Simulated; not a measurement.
# TaSi₂: X-ray emission and the states behind it

TaSi₂ (space group P6₂22, No. 180), with a = 4.780 Å and c = 6.564 Å. Computed with LDA (a plane-wave cutoff of 420 eV and 12 × 12 × 6 k-points); the density of states was taken on 12 × 12 × 8 k-points. Each emission line was made from the density of states around the emitting atom, broadened by 0.8 eV (Gaussian, full width), by the core hole's lifetime and by 0.03 eV more for each eV of depth, for the lifetime of the hole that is left in the band, without transition matrix elements; energies count from the Fermi level, not from the core level.

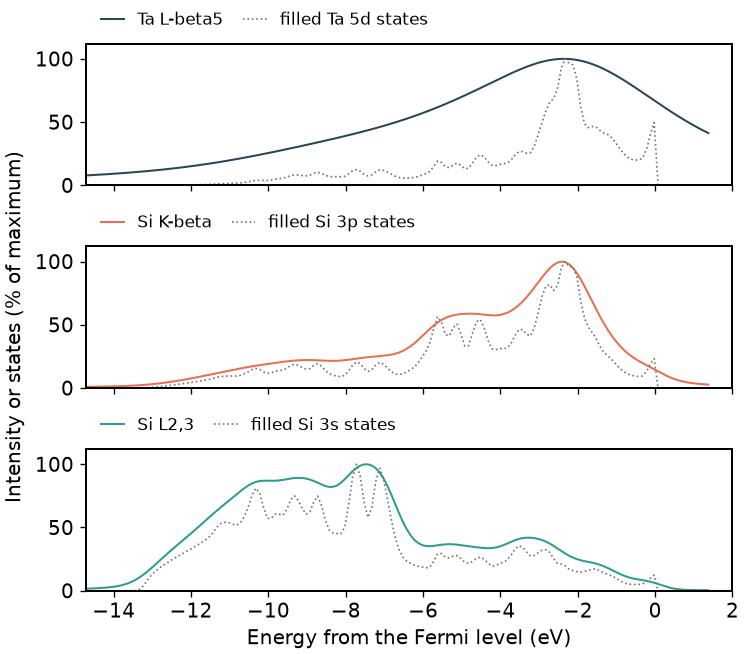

Maxima of at least 15 % of a line's height: Ta L-beta5 at −2.4 eV; Si K-beta at −9.0 eV (22 %), −4.8 eV (59 %) and −2.4 eV (100 %); Si L2,3 at −9.2 eV (89 %), −7.5 eV (100 %), −5.3 eV (37 %) and −3.3 eV (42 %). Each line shows only some of the states around its own atom: Ta L-beta5 the d states of Ta; Si K-beta the p states of Si; Si L2,3 the s and d states of Si (this run's projection holds Si 3s alone).

Spin–orbit coupling is left out; with Ta it would split and shift some states.

Measured cost: 85 s on 2 threads of Arm Neoverse V2, shared host (SCF, bands and DOS, LDA, TaSi2, 9 atoms, k-mesh 12×12×6, cutoff 420 eV, dense mesh 12×12×8).
